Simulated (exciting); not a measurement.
# The Cl L₂,₃ absorption edge of NaCl, electron and core hole interacting

NaCl, cubic, space group Fm3̄m (No. 225), with a = 5.620 Å. The absorbing Cl atom has six Na at 2.81 Å as nearest neighbours. The Cl L₂,₃ edge comes from the Bethe–Salpeter equation on PBEsol bands in exciting, an all-electron program, with 18 empty bands on 4 × 4 × 4 k-points and a Lorentzian half width of 0.45 eV. The legend names which part of the interaction between the excited electron and the core hole is kept.

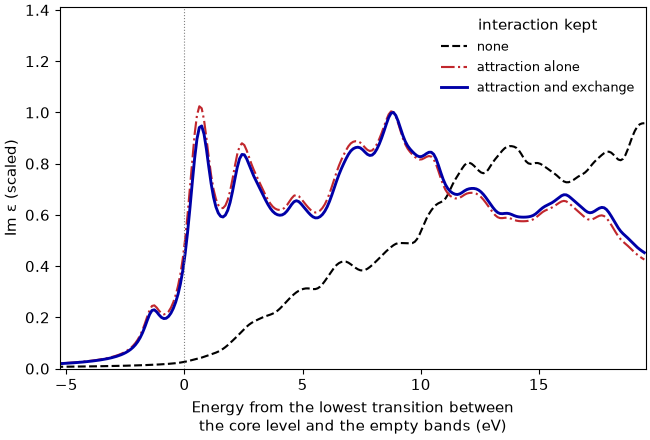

In the range drawn the curve without any interaction is highest at the end of the range, the one with the full interaction at 0.7 and 8.8 eV. Of the absorption drawn, the part below 3 eV rises from 3 to 19 %: the attraction between the electron and the hole moves weight down. The small maximum at −1.3 eV lies under the onset: there the electron is bound to the core hole. On 64 k-points such energies aren't converged. Small wiggles at higher energy come partly from the coarse mesh. Absolute edge energies aren't given, since Kohn–Sham levels miss them by far.

Unless a measurement is named, the values are calculated.

Wall times in the study that this comes from, which may hold more runs than are used here (exciting, PBEsol, LAPW, NaCl, 2 atoms, k-mesh 4×4×4), on shared hosts:

| run | empty bands | hardware | runs | wall time |
| --- | --- | --- | --- | --- |
| SCF | – | 4 MPI ranks of Arm Neoverse V1 | 2 | 12 to 14 s each |
| core-level BSE | 18 | 4 MPI ranks of Arm Neoverse V1 | 1 | 10 min |
| independent-particle core spectrum, from stored matrix elements | 18 | 4 threads of Arm Neoverse V1 | 1 | 1.5 s |
| core-level BSE without exchange, from stored matrix elements | 18 | 4 threads of Arm Neoverse V1 | 1 | 2.5 min |

Each time is that of one step. Some steps read the files of earlier runs, which need not all be listed here.
